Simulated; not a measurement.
# What AlPt (Pm-3m) distorts into, part 2 of 3

Which phase does AlPt (Pm-3m) fall into along its unstable mode, and how much energy does it gain?

DFT PBEsol, scalar-relativistic, plane waves, PAW; PAW set soft_1.

So far, highest frequency on the path or at a solved wavevector (cm⁻¹): step 2 (phonons on a q mesh) 352. Also lowest frequency on the path (cm⁻¹): step 2 -30.1.

## Step 6: Relaxing from the distorted cell

Starting from the lowest point found, all atoms and the cell are let go, so that strain and other modes of the same symmetry can join in.

Input file input.yaml:

```yaml
crystal:
  lattice:
    - [3.0602009801, 0.0, 0.0]
    - [0.0, 3.0602009801, -3.0602009801]
    - [0.0, 6.1204019603, 6.1204019603]
  atoms:
    - { symbol: Al, position: [0.0, 0.5, 0.25] }
    - { symbol: Al, position: [0.0, -0.0268135454, 0.5] }
    - { symbol: Al, position: [0.0, 0.5, 0.75] }
    - { symbol: Al, position: [0.0, 0.0268135454, 0.0] }
    - { symbol: Pt, position: [0.5, 0.0, 0.25] }
    - { symbol: Pt, position: [0.5, 0.467650834, 0.5] }
    - { symbol: Pt, position: [0.5, 0.0, 0.75] }
    - { symbol: Pt, position: [0.5, 0.532349166, 0.0] }
kpoints:
  mp_grid: { grid: [12, 8, 4] }
hamiltonian:
  xc: pbesol
  pseudopotentials: { kind: paw, paw: { folder: soft_1 }, xc_functional: pbe }
scf:
  occupations: { method: methfessel_paxton, width: 0.2 }
output:
  forces: true
  stress: true
  eigenvalues: true
relax:
  adjacent_minimum: "off"
  f_tol: 0.002
  max_steps: 120
  cell: { stress_tol: 0.03 }
```

Started as:

```console
> dft run input.yaml --threads 4 --pin off --max-ram 10240MiB --backend cpu --events-out ev --progress --plain --runs-dir out
```

Numbers of over 12 decimals in the logs are rounded to 6 here.

Log:

```text
[...]
Crystal: 8 atoms, lattice volume = 114.633 Å³
Basis set: ecut = 420 eV, 2253 PW (Γ), exchange–correlation on 48×60×120 points (8 copies of the dense FFT grid, shifted against one another)
Bands: 51, of which v1, the nominal top of the filled ones, is band 42 counted from 1 (41 counted from 0)
Symmetry: 8 space group operations
[...]
k-points: 105 of 384
[...]
SCF iter   1: F=—  HF=-51650.435296 eV  |F-HF|=—  |Δ(HF+E_count)|=         —  Δρ=9.51e-2  dr2=1.25e1  ethr=3.10e-3  ⟨swp⟩=7.9  Hψ=20783  notcnv=0
[...]
SCF iter   7: F=-51647.217446 eV  HF=-51647.217446 eV  |F-HF|=6.03e-8  |Δ(HF+E_count)|=   5.00e-7  S|Δr|=    0.00e0  Δρ=7.85e-6  dr2=9.05e-8  ethr=1.19e-10  ⟨swp⟩=10.8  Hψ=22898  notcnv=0
SCF 1 converged in 7 iterations: F = -51647.217446 eV  dr2 = 9.05e-8
[...]
relax step   1: F+E_penalty+E_count = -51647.21744636 eV  Δ(F+E_penalty+E_count) = +0.000e0 eV  max|allowed force component| = 3.134e-3 eV/Å  Δτ_max = 0.0000 Å  P = -0.035 GPa  Ω = 114.633 Å³  (7 SCF iters, dr2 threshold 1.00e-7 eV, accepted)
Crystal: 8 atoms, lattice volume = 114.590 Å³
Basis set: ecut = 420 eV, 2229 PW (Γ), exchange–correlation on 48×60×120 points (8 copies of the dense FFT grid, shifted against one another)
[...]
iter 1 solved again at ethr=7.56e-7 eV; its pass at ethr=3.10e-3 eV (dr2=6.35e-4 eV) is discarded
[...]
SCF iter   4: F=-51647.219833 eV  HF=-51647.219834 eV  |F-HF|=1.74e-7  |Δ(HF+E_count)|=   1.70e-7  S|Δr|=    0.00e0  Δρ=1.53e-5  dr2=2.97e-7  ethr=5.83e-10  ⟨swp⟩=5.8  Hψ=21040  notcnv=0
SCF 2 converged in 4 iterations: F = -51647.219833 eV  dr2 = 2.97e-7
relax step   2: F+E_penalty+E_count = -51647.21983340 eV  Δ(F+E_penalty+E_count) = -2.387e-3 eV  max|allowed force component| = 6.043e-3 eV/Å  Δτ_max = 0.0034 Å  P = +0.020 GPa  Ω = 114.590 Å³  energy of the carried Pulay correction = +1.251e-5 eV  (4 SCF iters, dr2 threshold 4.90e-7 eV, accepted)
Crystal: 8 atoms, lattice volume = 114.598 Å³
Basis set: ecut = 420 eV, 2213 PW (Γ), exchange–correlation on 48×60×120 points (8 copies of the dense FFT grid, shifted against one another)
[...]
SCF iter   4: F=-51647.222114 eV  HF=-51647.222114 eV  |F-HF|=1.06e-7  |Δ(HF+E_count)|=   1.39e-7  S|Δr|=    0.00e0  Δρ=1.09e-5  dr2=1.61e-7  ethr=5.46e-10  ⟨swp⟩=5.9  Hψ=20916  notcnv=0
SCF 3 converged in 4 iterations: F = -51647.222114 eV  dr2 = 1.61e-7
relax step   3: F+E_penalty+E_count = -51647.22211423 eV  Δ(F+E_penalty+E_count) = -2.281e-3 eV  max|allowed force component| = 8.653e-3 eV/Å  Δτ_max = 0.0042 Å  P = -0.006 GPa  Ω = 114.598 Å³  energy of the carried Pulay correction = +1.039e-5 eV  (4 SCF iters, dr2 threshold 4.58e-7 eV, accepted)
[... from here on, the SCF cycles and remarks between the steps are left out ...]
relax step   4: F+E_penalty+E_count = -51647.22525892 eV  Δ(F+E_penalty+E_count) = -3.145e-3 eV  max|allowed force component| = 2.155e-2 eV/Å  Δτ_max = 0.0532 Å  P = +0.291 GPa  Ω = 114.410 Å³  energy of the carried Pulay correction = +6.547e-5 eV  (5 SCF iters, dr2 threshold 2.77e-7 eV, accepted)
relax step   5: F+E_penalty+E_count = -51647.22692742 eV  Δ(F+E_penalty+E_count) = -1.668e-3 eV  max|allowed force component| = 2.481e-2 eV/Å  Δτ_max = 0.0811 Å  P = -0.266 GPa  Ω = 114.667 Å³  energy of the carried Pulay correction = -1.005e-5 eV  (6 SCF iters, dr2 threshold 3.45e-7 eV, accepted)
relax step   6: F+E_penalty+E_count = -51647.22755789 eV  Δ(F+E_penalty+E_count) = -6.305e-4 eV  max|allowed force component| = 1.055e-2 eV/Å  Δτ_max = 0.0427 Å  P = -0.085 GPa  Ω = 114.594 Å³  energy of the carried Pulay correction = +1.137e-5 eV  (5 SCF iters, dr2 threshold 5.44e-7 eV, accepted)
relax step   7: F+E_penalty+E_count = -51647.22850708 eV  Δ(F+E_penalty+E_count) = -9.492e-4 eV  max|allowed force component| = 3.300e-3 eV/Å  Δτ_max = 0.0231 Å  P = +0.091 GPa  Ω = 114.463 Å³  energy of the carried Pulay correction = +4.997e-5 eV  (6 SCF iters, dr2 threshold 4.93e-8 eV, accepted)
relax step   8: F+E_penalty+E_count = -51647.22854825 eV  Δ(F+E_penalty+E_count) = -4.117e-5 eV  max|allowed force component| = 5.821e-4 eV/Å  Δτ_max = 0.0049 Å  P = -0.015 GPa  Ω = 114.514 Å³  energy of the carried Pulay correction = +3.491e-5 eV  (5 SCF iters, dr2 threshold 4.77e-8 eV, accepted)
relax step   9: F+E_penalty+E_count = -51647.22862162 eV  Δ(F+E_penalty+E_count) = -7.337e-5 eV  max|allowed force component| = 4.633e-4 eV/Å  Δτ_max = 0.0000 Å  P = -0.013 GPa  Ω = 114.514 Å³  stress off target by 3.06e-2 GPa  SCF on the basis re-selected at this cell (its energy is not comparable with the rows above)  (5 SCF iters)
relax step  10: F+E_penalty+E_count = -51647.22864401 eV  Δ(F+E_penalty+E_count) = -2.239e-5 eV  max|allowed force component| = 9.692e-4 eV/Å  Δτ_max = 0.0017 Å  P = -0.001 GPa  Ω = 114.502 Å³  energy of the carried Pulay correction = +5.262e-6 eV  (6 SCF iters, dr2 threshold 2.34e-9 eV, accepted)
relax step  11: F+E_penalty+E_count = -51647.22868292 eV  Δ(F+E_penalty+E_count) = -3.891e-5 eV  max|allowed force component| = 1.028e-3 eV/Å  Δτ_max = 0.0029 Å  P = -0.002 GPa  Ω = 114.494 Å³  energy of the carried Pulay correction = +1.106e-5 eV  (7 SCF iters, accepted)
relax step  12: F+E_penalty+E_count = -51647.22905320 eV  Δ(F+E_penalty+E_count) = -3.703e-4 eV  max|allowed force component| = 3.071e-3 eV/Å  Δτ_max = 0.0066 Å  P = +0.005 GPa  Ω = 114.470 Å³  energy of the carried Pulay correction = +2.471e-5 eV  (7 SCF iters, accepted)
relax step  13: F+E_penalty+E_count = -51647.25607669 eV  Δ(F+E_penalty+E_count) = -2.702e-2 eV  max|allowed force component| = 1.355e-2 eV/Å  Δτ_max = 0.0463 Å  P = +0.316 GPa  Ω = 114.203 Å³  energy of the carried Pulay correction = +1.496e-4 eV  (7 SCF iters, dr2 threshold 4.69e-8 eV, accepted)
relax step  14: F+E_penalty+E_count = -51647.24770224 eV  Δ(F+E_penalty+E_count) = +8.374e-3 eV  max|allowed force component| = 9.213e-3 eV/Å  Δτ_max = 0.0077 Å  P = -0.076 GPa  Ω = 114.389 Å³  energy of the carried Pulay correction = +7.901e-5 eV  (5 SCF iters, dr2 threshold 5.75e-7 eV, rejected (line search))
relax step  15: F+E_penalty+E_count = -51647.25704849 eV  Δ(F+E_penalty+E_count) = -9.718e-4 eV  max|allowed force component| = 6.032e-3 eV/Å  Δτ_max = 0.0212 Å  P = -0.254 GPa  Ω = 114.482 Å³  energy of the carried Pulay correction = +6.664e-5 eV  (8 SCF iters, accepted)
relax step  16: F+E_penalty+E_count = -51647.25718167 eV  Δ(F+E_penalty+E_count) = -1.332e-4 eV  max|allowed force component| = 4.177e-3 eV/Å  Δτ_max = 0.0102 Å  P = +0.118 GPa  Ω = 114.256 Å³  energy of the carried Pulay correction = +1.343e-4 eV  (5 SCF iters, dr2 threshold 2.22e-7 eV, accepted)
relax step  17: F+E_penalty+E_count = -51647.25724417 eV  Δ(F+E_penalty+E_count) = -6.251e-5 eV  max|allowed force component| = 6.707e-4 eV/Å  Δτ_max = 0.0070 Å  P = +0.013 GPa  Ω = 114.325 Å³  energy of the carried Pulay correction = +1.133e-4 eV  (5 SCF iters, dr2 threshold 4.60e-8 eV, accepted)
relax step  18: F+E_penalty+E_count = -51647.25718481 eV  Δ(F+E_penalty+E_count) = +5.936e-5 eV  max|allowed force component| = 7.429e-4 eV/Å  Δτ_max = 0.0000 Å  P = +0.016 GPa  Ω = 114.325 Å³  stress off target by 3.46e-2 GPa  SCF on the basis re-selected at this cell (its energy is not comparable with the rows above)  (5 SCF iters)
relax step  19: F+E_penalty+E_count = -51647.25718829 eV  Δ(F+E_penalty+E_count) = -3.472e-6 eV  max|allowed force component| = 4.779e-4 eV/Å  Δτ_max = 0.0009 Å  P = +0.001 GPa  Ω = 114.333 Å³  energy of the carried Pulay correction = -1.801e-6 eV  (4 SCF iters, dr2 threshold 2.98e-9 eV, accepted)
[...]
SCF iter   1: F=—  HF=-51647.257200 eV  |F-HF|=—  |Δ(HF+E_count)|=         —  Δρ=2.37e-5  dr2=1.90e-8  ethr=1.56e-7  ⟨swp⟩=3.0  Hψ=33871  notcnv=0
eigensolver tolerance schedule: the retry pair's looser diagonalisation over-reported the residual by 6906.52 of it (diagonalisation noise at 0.53 of the residual, at the tolerance the schedule requests for it); recorded, not acted on — ethr = c·dr2/N_el stays at c = 1.0e-1
SCF iter   2: F=—  HF=-51647.257193 eV  |F-HF|=—  |Δ(HF+E_count)|=   6.84e-6  S|Δr|=    0.00e0  Δρ=1.20e-5  dr2=4.39e-9  ethr=2.26e-11  ⟨swp⟩=2.6  Hψ=10308  notcnv=0
[...]
SCF iter   5: F=-51647.257193 eV  HF=-51647.257193 eV  |F-HF|=1.46e-11  |Δ(HF+E_count)|=  2.18e-11  S|Δr|=    0.00e0  Δρ=4.46e-8  dr2=2.06e-12  ethr=1.00e-12  ⟨swp⟩=4.8  Hψ=19124  notcnv=0
SCF 20 converged in 5 iterations: F = -51647.257193 eV  dr2 = 2.06e-12
relax step  20: F+E_penalty+E_count = -51647.25719338 eV  Δ(F+E_penalty+E_count) = -5.090e-6 eV  max|allowed force component| = 4.707e-4 eV/Å  Δτ_max = 0.0000 Å  P = +0.001 GPa  Ω = 114.333 Å³  stress off target by 3.03e-3 GPa  SCF on the basis re-selected at this cell (its energy is not comparable with the rows above)  (5 SCF iters)
[...]
SCF converged after 5 iterations
[...]
Free energy (F): -51647.257193 eV
[...]
Internal energy: -51647.258228 eV  (E = F + TS)
E sigma→0 (E₀):  -51647.257452 eV
Entropy (-TS):   0.001035 eV (0.129 meV/atom)
Fermi energy:    17.627907 eV
[...]
--- Forces (eV/Å), atoms counted from 1 ---
  atom   1  Al     0.00000000     0.00000000     0.00000000
  atom   2  Al     0.00000000     0.00023489    -0.00023489
  atom   3  Al     0.00000000     0.00000000     0.00000000
  atom   4  Al    -0.00000000    -0.00023489     0.00023489
  atom   5  Pt     0.00000000     0.00000000    -0.00000000
  atom   6  Pt     0.00000000    -0.00047071     0.00047071
  atom   7  Pt     0.00000000     0.00000000     0.00000000
  atom   8  Pt     0.00000000     0.00047071    -0.00047071
  max |Σ_I F_I| component: 1.26e-29 eV/Å
--- Stress (GPa, compression-positive) ---
        0.002246      -0.000000      -0.000000
        0.000000       0.000641       0.002394
       -0.000000       0.002394       0.000641
  P = ⅓ Tr σ = 0.0012 GPa (0.012 kbar)
--- Band table (eV; the first three rows and the last of 105) ---
  k-point 0: bands = [... 38 lower, 15.1786, 15.2507, 15.3696, 16.5911, 17.1046, 18.0140, 18.8609, 19.1393, ... 5 higher]
  k-point 1: bands = [... 38 lower, 15.1761, 15.2273, 15.6357, 16.5775, 17.2660, 17.9585, 19.0605, 19.1646, ... 5 higher]
  k-point 2: bands = [... 38 lower, 15.1877, 15.1877, 16.1463, 16.1463, 17.7237, 17.7237, 19.2001, 19.2001, ... 5 higher]
  k-point 104: bands = [... 38 lower, 15.8111, 15.8111, 17.0508, 17.0508, 17.2429, 17.2429, 19.7240, 19.7240, ... 5 higher]
--- Relaxed structure (17 steps of the walk, 16 accepted, 3 SCFs on fresh bases) ---
  F+E_penalty+E_count = -51647.25719338 eV   max|allowed force component| = 4.707e-4 eV/Å   (the final SCF, on the basis selected at the relaxed cell)
  cell:  # Å, volume = 114.3335 Å³
    - [2.797080, 0, 0]
    - [0, 3.227532, -3.227532]
    - [0, 6.332394, 6.332394]
  atoms:
    - { symbol: Al, position: [0, 0.500000, 0.25] }
    - { symbol: Al, position: [0, -0.074818, 0.5] }
    - { symbol: Al, position: [0, 0.500000, 0.750000] }
    - { symbol: Al, position: [0, 0.074818, 3.469446951953614e-18] }
    - { symbol: Pt, position: [0.5, 0.0, 0.25] }
    - { symbol: Pt, position: [0.5, 0.423902, 0.500000] }
    - { symbol: Pt, position: [0.5, 0.0, 0.75] }
    - { symbol: Pt, position: [0.5, 0.576098, 0.0] }
```

The job ended after 1.7 min (4 threads of Intel Xeon Platinum 8488C (Sapphire Rapids), shared host; peak memory 0.82 GiB).

Relaxation path:

```csv
step,energy less that of the first step (eV),largest force component (eV/Å),pressure (GPa),volume (Å³)
1,0.0000,0.0031,-0.04,114.63
2,-0.0024,0.0060,0.02,114.59
3,-0.0047,0.0087,-0.01,114.60
4,-0.0078,0.0216,0.29,114.41
5,-0.0095,0.0248,-0.27,114.67
6,-0.0101,0.0105,-0.09,114.59
7,-0.0111,0.0033,0.09,114.46
8,-0.0111,0.0006,-0.01,114.51
9*,-0.0112,0.0005,-0.01,114.51
10,-0.0112,0.0010,0.00,114.50
11,-0.0112,0.0010,0.00,114.49
12,-0.0116,0.0031,0.01,114.47
13,-0.0386,0.0135,0.32,114.20
14,-0.0303,0.0092,-0.08,114.39
15,-0.0396,0.0060,-0.25,114.48
16,-0.0397,0.0042,0.12,114.26
17,-0.0398,0.0007,0.01,114.33
18*,-0.0397,0.0007,0.02,114.33
19,-0.0397,0.0005,0.00,114.33
20*,-0.0397,0.0005,0.00,114.33
```

Relaxation steps marked * repeat the geometry before them on a plane-wave basis chosen anew for their cell, so energy and pressure can jump there. Relaxation step 14 was tried and not accepted.

The run keeps the 8 symmetry operations that it works with, so distortions that break them were not tested.

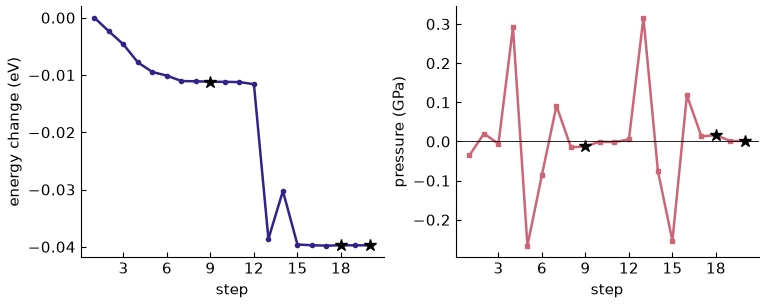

Energy and pressure along the relaxation. Stars mark steps on a basis chosen anew.

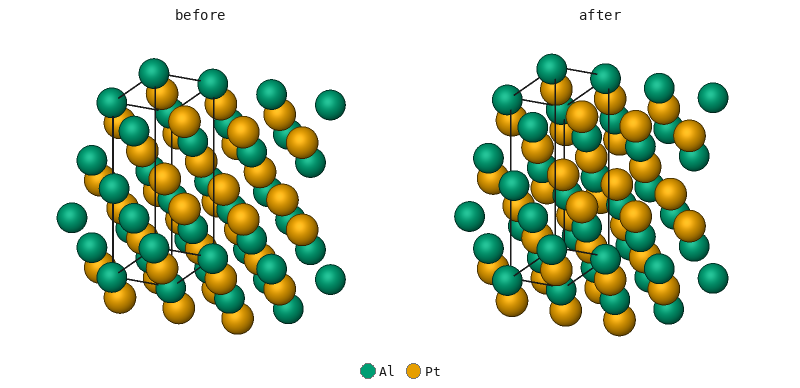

The structure before and after the relaxation, drawn at the same scale.

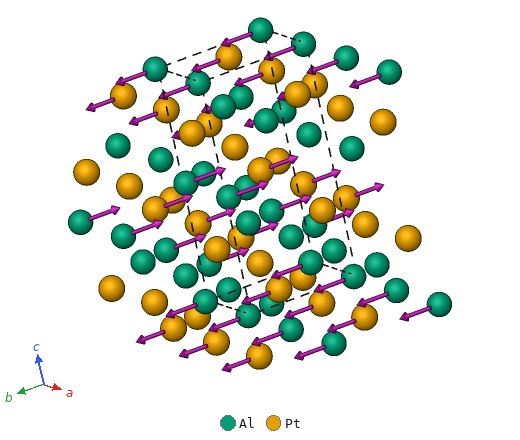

Displacements in the relaxation, exaggerated, measured against the changing cell; the longest in the cell stands for 0.22 Å. 3×2×1 cells are drawn. Some periodic images of atoms are drawn too.

```csv
cell as run,before,after,change
a (Å),3.060,2.797,-8.6 %
b (Å),4.328,4.564,+5.5 %
c (Å),8.656,8.955,+3.5 %
volume (Å³/atom),14.33,14.29,-0.3 %
```

The atoms that moved most (Å, as changes of fractional coordinates times the final cell):

```csv
atom,dx,dy,dz,length
Al4,0.000,0.155,-0.155,0.219
Al2,0.000,-0.155,0.155,0.219
Pt8,0.000,0.141,-0.141,0.200
Pt6,0.000,-0.141,0.141,0.200
```

Numbers from this step:

```
pressure        : 0.001176 GPa
volume per atom : 14.29 Å³
```

The distorted start has space group Pmma; the relaxation ends in Pmma.

## Step 7: The new phase in its own primitive cell

The relaxed structure is symmetrised, reduced to its primitive cell and relaxed tightly, as its phonons need.

input.yaml, the sections that differ from step 6:

```yaml
crystal:
  lattice:
    - [8.9553576962, 0.0, 0.0]
    - [0.0, 2.7970796978, 0.0]
    - [0.0, 0.0, 4.5644198335]
  atoms:
    - { symbol: Al, position: [0.0, 0.0, 0.5] }
    - { symbol: Al, position: [0.25, 0.0, 0.925182334] }
    - { symbol: Al, position: [0.5, 0.0, 0.5] }
    - { symbol: Al, position: [0.75, 0.0, 0.074817666] }
    - { symbol: Pt, position: [0.0, 0.5, 0.0] }
    - { symbol: Pt, position: [0.25, 0.5, 0.4239024037] }
    - { symbol: Pt, position: [0.5, 0.5, 0.0] }
    - { symbol: Pt, position: [0.75, 0.5, 0.5760975963] }
kpoints:
  mp_grid: { grid: [4, 12, 8] }
relax:
  adjacent_minimum: "off"
  f_tol: 0.001
  max_steps: 60
  cell: { stress_tol: 0.01 }
# hamiltonian, scf, output: as in step 6
```

Log:

```text
[...]
Crystal: 8 atoms, lattice volume = 114.333 Å³
Basis set: ecut = 420 eV, 2227 PW (Γ), exchange–correlation on 120×40×64 points (8 copies of the dense FFT grid, shifted against one another)
Bands: 51, of which v1, the nominal top of the filled ones, is band 42 counted from 1 (41 counted from 0)
Symmetry: 8 space group operations
[...]
k-points: 105 of 384
[...]
- [0.0, 2.7970796978, 0.0]
    - [0.0, 0.0, 4.5644198335]
  atoms:
    - { symbol: Al, position: [0.0, 0.0, 0.5] }
    - { symbol: Al, position: [0.25, 0.0, 0.925182334] }
    - { symbol: Al, position: [0.5, 0.0, 0.5] }
    - { symbol: Al, position: [0.75, 0.0, 0.074817666] }
    - { symbol: Pt, position: [0.0, 0.5, 0.0] }
    - { symbol: Pt, position: [0.25, 0.5, 0.4239024037] }
    - { symbol: Pt, position: [0.5, 0.5, 0.0] }
    - { symbol: Pt, position: [0.75, 0.5, 0.5760975963] }
[key lines of the parts left out:]
SCF converged after 5 iterations
Free energy (F): -51647.257193 eV
Fermi energy:    17.627907 eV
P = ⅓ Tr σ = 0.0012 GPa (0.012 kbar)
```

It took 12 s on 4 threads; peak memory 0.8 GiB; 44 s of CPU time.

Little changed from the start: no atom moved by 0.005 Å and no cell edge by 0.1 %.

The largest force component left is 0.67 meV/Å and the pressure is 0.001 GPa, within the tolerances set. The cell now holds 14.29 Å³/atom.

[end of part 2 of 3]

[Logs are printed without paths, hosts, clocks, repeated set-up lines and the standing remarks that a program may print on its own settings, such as how far it seeks lower states.]

[Hosts, paths, dates, database ids (printed as entryN), source tags and the programs' standing remarks are cut or masked in the printed files.]
